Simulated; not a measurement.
# AlH₃O₂Se: a spread of methods and bases

How do the results and run time of AlH₃O₂Se respond when the settings are drawn wide?

Program: an electronic-structure code, Gaussian basis. Level of theory: the settings change from run to run. These are calculated values, not measurements.

### Step 1. The relaxed structure

The structure was relaxed beforehand with PBE0-D4 in a triple-zeta def2 set.

SMILES `[OH][Al]([OH])[SeH]`, 7 atoms, charge 0, spin multiplicity 1.

Atoms are counted from 1 here; the program's logs count them from 0.

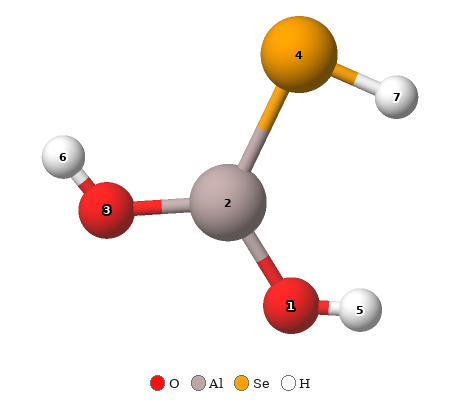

The geometry (oxygen red, aluminium light grey, selenium orange, hydrogen white); atoms are numbered from 1 in the order of the file.

### Step 2. LC-wPBE/6-31G

This run has unrestricted orbitals, the search for lower states set to light.

in.yaml reads:

```yaml
crystal:
  periodic: [false, false, false]
  atoms:
    - {symbol: O, position_ang: [-1.189063, 1.089069, 0.514330]}
    - {symbol: Al, position_ang: [0.125701, 0.056282, 0.305666]}
    - {symbol: O, position_ang: [1.194216, -0.087639, 1.599652]}
    - {symbol: Se, position_ang: [0.510006, -1.144160, -1.640428]}
    - {symbol: H, position_ang: [-1.858594, 1.249671, -0.146630]}
    - {symbol: H, position_ang: [1.972710, -0.640120, 1.596462]}
    - {symbol: H, position_ang: [-0.693775, -0.591105, -2.274651]}
basis:
  gaussian: {orbitals: 6-31G}
magnetization: {spin_polarized: true, initial_magnetization: 0}
hamiltonian: {xc: {name: LC-wPBE}}
scf: {lower_state_search: light}
output: {forces: true}
```

The run is started by

```sh
$ dft run in.yaml --threads 2 --pin off --events-out ev --progress --plain --max-ram 4352MiB
```

Standard output:

```text
Functional definition: LC-wPBE
  name "LC-wPBE"
  cite "Vydrov & Scuseria, J. Chem. Phys. 125, 234109 (2006) doi:10.1063/1.2409292"
  cite "Heyd & Scuseria, J. Chem. Phys. 120, 7274 (2004) doi:10.1063/1.1668634"
  cite "Ernzerhof & Perdew, J. Chem. Phys. 109, 3313 (1998) doi:10.1063/1.476928"
  cite "Perdew, Burke & Ernzerhof, Phys. Rev. Lett. 77, 3865 (1996) doi:10.1103/PhysRevLett.77.3865"
  parent pbe
  parameter omega = 0.4/bohr
  exchange = pbe_x_sr(omega) + exact_x_lr(omega)
  correlation = pbe_c
845 factors; their error is unknown
273 factors; integrals over basis functions are off by at most 2.6e-5 eV
mean field evaluation 1: about -76058.6257 eV, gradient 4.6e1 eV
mean field evaluation 2: about -76057.0855 eV, gradient 5.3e1 eV
mean field evaluation 4: about -76066.6457 eV, gradient 8.1e-1 eV
mean field evaluation 8: about -76066.5796 eV, gradient 2.1e-2 eV
mean field -76066.57959667 eV, -2795.3952403981 hartree, gradient 6.0e-5 eV, S^2 0.000000; 0 other end points of the search recorded, 0 dependent functions left out
the calculation of the forces begins
reference -76066.57959667 eV, -2795.3952403983 hartree; 33, 33 occupied and 33, 33 virtual orbitals, 845 factors
Total energy: -76066.57959667 eV, -2795.3952403983 hartree
Atom 0 at    -1.189063     1.089069     0.514330 Å, force    -0.485570     0.155485    -0.399710 eV/Å
Atom 1 at     0.125701     0.056282     0.305666 Å, force     0.153797    -0.059471     0.111147 eV/Å
Atom 2 at     1.194216    -0.087639     1.599652 Å, force     0.499104    -0.292808     0.124123 eV/Å
Atom 3 at     0.510006    -1.144160    -1.640428 Å, force     0.033095    -0.150028    -0.267072 eV/Å
Atom 4 at    -1.858594     1.249671    -0.146630 Å, force    -0.672482     0.503200     0.054226 eV/Å
Atom 5 at     1.972710    -0.640120     1.596462 Å, force     0.545339    -0.113490     0.576990 eV/Å
Atom 6 at    -0.693775    -0.591105    -2.274651 Å, force    -0.073283    -0.042888    -0.199705 eV/Å
Dipole moment:    -0.128696    -0.103320    -0.412574 e Å
```

It took 0.85 s on 2 threads of AMD EPYC 9R45, shared host.

Largest force 0.842 eV/Å, dipole 2.13 D, ⟨S²⟩ 0.000.

### Step 3. wPBEh/aug-pcseg-2

Set apart from the defaults: unrestricted orbitals.

in.yaml, as its differences from that of step 2:

```diff
@@ -11,6 +11,5 @@
 basis:
-  gaussian: {orbitals: 6-31G}
+  gaussian: {orbitals: aug-pcseg-2}
 magnetization: {spin_polarized: true, initial_magnetization: 0}
-hamiltonian: {xc: {name: LC-wPBE}}
-scf: {lower_state_search: light}
+hamiltonian: {xc: {name: wPBEh}}
 output: {forces: true}
```

The command is unchanged.

Standard output:

```text
Functional definition: wPBEh
  name "wPBEh"
  cite "Heyd, Scuseria & Ernzerhof, J. Chem. Phys. 118, 8207 (2003) doi:10.1063/1.1564060"
  cite "Krukau, Vydrov, Izmaylov & Scuseria, J. Chem. Phys. 125, 224106 (2006) doi:10.1063/1.2404663"
  cite "Heyd & Scuseria, J. Chem. Phys. 120, 7274 (2004) doi:10.1063/1.1668634"
  cite "Ernzerhof & Perdew, J. Chem. Phys. 109, 3313 (1998) doi:10.1063/1.476928"
  cite "Perdew, Burke & Ernzerhof, Phys. Rev. Lett. 77, 3865 (1996) doi:10.1103/PhysRevLett.77.3865"
  parent pbe
  parameter a = 0.25
  parameter omega = 0.11/bohr
  exchange = wpbe_x - a*pbe_x_sr(omega) + a*exact_x_sr(omega)
  correlation = pbe_c
1370 factors; their error is unknown
144 factors; integrals over basis functions are off by at most 4.6e-6 eV
mean field evaluation 1: about -76070.3171 eV, gradient 6.0e1 eV
mean field evaluation 2: about -76021.4485 eV, gradient 1.2e2 eV
mean field evaluation 4: about -76081.9642 eV, gradient 5.7e0 eV
mean field evaluation 8: about -76082.0920 eV, gradient 1.4e-1 eV
mean field evaluation 16: about -76082.5083 eV, gradient 6.8e-5 eV
mean field -76082.50833365 eV, -2795.9806106851 hartree, gradient 2.3e-5 eV, S^2 0.000000; 0 other end points of the search recorded, 0 dependent functions left out
the calculation of the forces begins
reference -76082.50840284 eV, -2795.9806132281 hartree; 33, 33 occupied and 237, 237 virtual orbitals, 1370 factors
Total energy: -76082.50840284 eV, -2795.9806132281 hartree
Atom 0 at    -1.189063     1.089069     0.514330 Å, force    -0.071232     0.010389    -0.085908 eV/Å
Atom 1 at     0.125701     0.056282     0.305666 Å, force    -0.000781     0.001923     0.009135 eV/Å
Atom 2 at     1.194216    -0.087639     1.599652 Å, force     0.090122    -0.066897    -0.010514 eV/Å
Atom 3 at     0.510006    -1.144160    -1.640428 Å, force     0.024220    -0.021664    -0.010706 eV/Å
Atom 4 at    -1.858594     1.249671    -0.146630 Å, force     0.052608     0.004162     0.087060 eV/Å
Atom 5 at     1.972710    -0.640120     1.596462 Å, force    -0.071462     0.064853     0.031228 eV/Å
Atom 6 at    -0.693775    -0.591105    -2.274651 Å, force    -0.023476     0.007234    -0.020296 eV/Å
Dipole moment:    -0.050220    -0.098290    -0.283819 e Å
```

Wall time 7 s (2 threads of AMD EPYC 9R45, shared host); peak memory 1.1 GiB.

Largest force 0.113 eV/Å, dipole 1.46 D, ⟨S²⟩ 0.000.

### Step 4. wB97X/def2-mTZVP

Set apart from the defaults: density fitting with cc-pVTZ-jkfit.

in.yaml, as its differences from that of step 3:

```diff
@@ -11,5 +11,3 @@
 basis:
-  gaussian: {orbitals: aug-pcseg-2}
-magnetization: {spin_polarized: true, initial_magnetization: 0}
-hamiltonian: {xc: {name: wPBEh}}
-output: {forces: true}
+  gaussian: {orbitals: def2-mTZVP, fitting: {mean_field: cc-pVTZ-jkfit}}
+hamiltonian: {xc: {name: wB97X}}
```

Launched as before.

Standard output:

```text
Functional definition: wB97X
  name "wB97X"
  cite "Chai & Head-Gordon, J. Chem. Phys. 128, 084106 (2008) doi:10.1063/1.2834918"
  cite "Becke, J. Chem. Phys. 107, 8554 (1997) doi:10.1063/1.475007"
  parameter omega = 0.3/bohr
  parameter cx = 0.157706
  parameter cx1 = 0.726479
  parameter cx2 = 1.04760
  parameter cx3 = -5.70635
  parameter cx4 = 13.2794
  parameter css1 = -4.33879
  parameter css2 = 18.2308
  parameter css3 = -31.7430
  parameter css4 = 17.2901
  parameter cos1 = 2.37031
  parameter cos2 = -11.3995
  parameter cos3 = 6.58405
  parameter cos4 = -3.78132
  # The coefficients of nought are those of the uniform gas.
  exchange = spin_sum(e_x_unif_sr(omega)*poly(b97_u_x, 1 - cx, cx1, cx2, cx3, cx4)) + cx*exact_x_sr(omega)
      + exact_x_lr(omega)
  correlation = spin_sum(e_c_pw_same_spin*poly(b97_u_same, 1, css1, css2, css3, css4))
      + integral(e_c_pw_opposite_spin*poly(b97_u_opposite, 1, cos1, cos2, cos3, cos4))
576 factors; integrals over basis functions are off by at most 2.3e-1 eV
576 factors; integrals over basis functions are off by at most 3.4e-5 eV
mean field evaluation 1: about -76085.9961 eV, gradient 7.4e1 eV
mean field evaluation 2: about -76081.7567 eV, gradient 9.1e1 eV
mean field evaluation 4: about -76095.0242 eV, gradient 1.2e0 eV
mean field evaluation 8: about -76095.0288 eV, gradient 3.8e-2 eV
mean field -76095.02883059 eV, -2796.4407304610 hartree, gradient 8.2e-5 eV, S^2 0.000000; 0 other end points of the search recorded, 0 dependent functions left out
reference -76095.02879778 eV, -2796.4407292555 hartree; 33, 33 occupied and 82, 82 virtual orbitals, 576 factors
Total energy: -76095.02879778 eV, -2796.4407292555 hartree
```

It took 1.5 s on 2 threads of AMD EPYC 9R45, shared host.

### Step 5. BLYP/cc-pVTZ-DK

Set apart from the defaults: unrestricted orbitals, relativity set to scalar.

in.yaml, as its differences from that of step 4:

```diff
@@ -11,3 +11,5 @@
 basis:
-  gaussian: {orbitals: def2-mTZVP, fitting: {mean_field: cc-pVTZ-jkfit}}
-hamiltonian: {xc: {name: wB97X}}
+  gaussian: {orbitals: cc-pVTZ-DK}
+magnetization: {spin_polarized: true, initial_magnetization: 0}
+hamiltonian: {xc: {name: BLYP}, pseudopotentials: {relativity: scalar}}
+output: {forces: true}
```

Launched as before.

Standard output:

```text
Functional definition: BLYP
  name "BLYP"
  cite "Becke, Phys. Rev. A 38, 3098 (1988) doi:10.1103/PhysRevA.38.3098"
  cite "Lee, Yang & Parr, Phys. Rev. B 37, 785 (1988) doi:10.1103/PhysRevB.37.785"
  parameter beta = 0.0042
  parameter a = 0.04918
  parameter b = 0.132
  parameter c = 0.2533
  parameter d = 0.349
  exchange = b88_x(beta = beta)
  correlation = lyp_c(a = a, b = b, c = c, d = d)
1160 factors; their error is unknown
mean field evaluation 1: about -76868.2127 eV, gradient 7.0e1 eV
mean field evaluation 2: about -76682.5585 eV, gradient 1.8e2 eV
mean field evaluation 4: about -76881.0054 eV, gradient 2.3e1 eV
mean field evaluation 8: about -76883.6652 eV, gradient 5.1e-1 eV
mean field evaluation 16: about -76883.6385 eV, gradient 9.0e-5 eV
mean field -76883.63849633 eV, -2825.4216011383 hartree, gradient 2.3e-5 eV, S^2 0.000000; 0 other end points of the search recorded, 0 dependent functions left out
the calculation of the forces begins
reference -76883.63883419 eV, -2825.4216135544 hartree; 33, 33 occupied and 146, 146 virtual orbitals, 1160 factors
Total energy: -76883.63883419 eV, -2825.4216135544 hartree
Relativity: scalar
Atom 0 at    -1.189063     1.089069     0.514330 Å, force    -0.210135     0.398981     0.523230 eV/Å
Atom 1 at     0.125701     0.056282     0.305666 Å, force     0.041751    -0.240011    -0.437768 eV/Å
Atom 2 at     1.194216    -0.087639     1.599652 Å, force     0.038144     0.269644     0.623036 eV/Å
Atom 3 at     0.510006    -1.144160    -1.640428 Å, force     0.300315    -0.316073    -0.216733 eV/Å
Atom 4 at    -1.858594     1.249671    -0.146630 Å, force    -0.385609     0.098253    -0.368710 eV/Å
Atom 5 at     1.972710    -0.640120     1.596462 Å, force     0.447398    -0.309220     0.016608 eV/Å
Atom 6 at    -0.693775    -0.591105    -2.274651 Å, force    -0.231865     0.098425    -0.139663 eV/Å
Dipole moment:    -0.039492    -0.081860    -0.233080 e Å
```

It took 1.7 s on 2 threads of AMD EPYC 9R45, shared host.

Largest force 0.691 eV/Å, dipole 1.20 D, ⟨S²⟩ 0.000.

### Step 6. wB97/aug-cc-pVTZ

Options: unrestricted orbitals, the search for lower states set to off.

in.yaml, as its differences from that of step 5:

```diff
@@ -11,5 +11,6 @@
 basis:
-  gaussian: {orbitals: cc-pVTZ-DK}
+  gaussian: {orbitals: aug-cc-pVTZ}
 magnetization: {spin_polarized: true, initial_magnetization: 0}
-hamiltonian: {xc: {name: BLYP}, pseudopotentials: {relativity: scalar}}
+hamiltonian: {xc: {name: wB97}}
+scf: {lower_state_search: off}
 output: {forces: true}
```

Launched as before.

Standard output:

```text
Functional definition: wB97
  name "wB97"
  cite "Chai & Head-Gordon, J. Chem. Phys. 128, 084106 (2008) doi:10.1063/1.2834918"
  cite "Becke, J. Chem. Phys. 107, 8554 (1997) doi:10.1063/1.475007"
  parameter omega = 0.4/bohr
  parameter cx1 = 1.13116
  parameter cx2 = -2.74915
  parameter cx3 = 12.0900
  parameter cx4 = -5.71642
  parameter css1 = -2.55352
  parameter css2 = 11.8926
  parameter css3 = -26.9452
  parameter css4 = 17.0927
  parameter cos1 = 3.99051
  parameter cos2 = -17.0066
  parameter cos3 = 1.07292
  parameter cos4 = 8.88211
  # The coefficients of nought are those of the uniform gas.
  exchange = spin_sum(e_x_unif_sr(omega)*poly(b97_u_x, 1, cx1, cx2, cx3, cx4)) + exact_x_lr(omega)
  correlation = spin_sum(e_c_pw_same_spin*poly(b97_u_same, 1, css1, css2, css3, css4))
      + integral(e_c_pw_opposite_spin*poly(b97_u_opposite, 1, cos1, cos2, cos3, cos4))
these checks for a lower state are left out or cut short: stability, starts, cluster_reference, orbital_swaps, neighbouring_geometries, increment
1417 factors; their error is unknown
568 factors; integrals over basis functions are off by at most 3.5e-5 eV
mean field evaluation 1: about -76090.9933 eV, gradient 5.3e1 eV
mean field evaluation 2: about -76087.1015 eV, gradient 6.4e1 eV
mean field evaluation 4: about -76100.3105 eV, gradient 8.1e-1 eV
mean field evaluation 8: about -76100.2966 eV, gradient 4.3e-2 eV
mean field evaluation 16: about -76100.2966 eV, gradient 1.7e-4 eV
mean field -76100.29663454 eV, -2796.6343186857 hartree, gradient 8.6e-6 eV, S^2 0.000000; 0 other end points of the search recorded, 0 dependent functions left out
the calculation of the forces begins
reference -76100.29661991 eV, -2796.6343181478 hartree; 33, 33 occupied and 237, 237 virtual orbitals, 1417 factors
Total energy: -76100.29661991 eV, -2796.6343181478 hartree
Atom 0 at    -1.189063     1.089069     0.514330 Å, force    -0.265410     0.166740    -0.047312 eV/Å
Atom 1 at     0.125701     0.056282     0.305666 Å, force     0.079564    -0.215532    -0.327500 eV/Å
Atom 2 at     1.194216    -0.087639     1.599652 Å, force     0.244566    -0.072055     0.209232 eV/Å
Atom 3 at     0.510006    -1.144160    -1.640428 Å, force    -0.189412     0.129725    -0.011748 eV/Å
Atom 4 at    -1.858594     1.249671    -0.146630 Å, force    -0.033634     0.046884     0.048220 eV/Å
Atom 5 at     1.972710    -0.640120     1.596462 Å, force     0.010532     0.024275     0.068216 eV/Å
Atom 6 at    -0.693775    -0.591105    -2.274651 Å, force     0.153793    -0.080037     0.060893 eV/Å
Dipole moment:    -0.054321    -0.098934    -0.291401 e Å
Checks for a lower state left out: stability, starts, cluster_reference, orbital_swaps, neighbouring_geometries, increment
```

It took 6 s on 2 threads of AMD EPYC 9R45, shared host; peak memory 0.73 GiB.

Largest force 0.400 eV/Å, dipole 1.50 D, ⟨S²⟩ 0.000.

(Continued in part 2 of 2.)
